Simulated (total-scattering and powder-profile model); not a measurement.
# Lines and peaks in the powder pattern of Si

Si in the cubic space group Fd3̄m, a = 5.427 Å. The scan is simulated, not measured: kinematic lines for Cu Kα₁ and Kα₂ radiation, an instrument's peak width, crystallites of 25 nm and a microstrain of 0.02 %, a background and counting noise; each point is the mean of 11 steps.

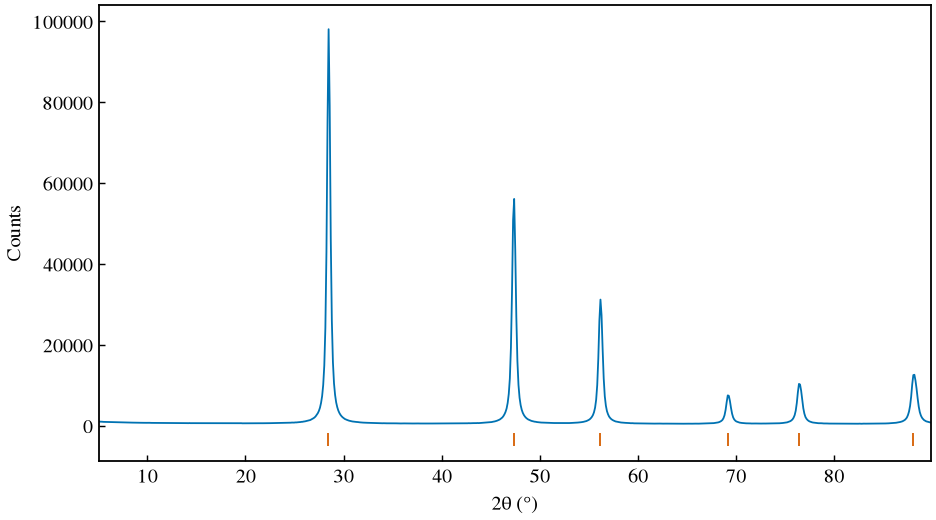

The ticks mark the lines that reach 0.4 % of the strongest; all six that reach 3 % of the strongest form maxima of their own. The highest peak, at 28.49°, is (111) with d = 3.133 Å. Kα₂ sets a second peak of half the height beside each line, 0.28° higher for (422) at 88.1°, where a line is 0.53° wide, so that the two merge.

The crystal structure behind this run, an ordinary form of Si, was measured under non-ambient conditions.
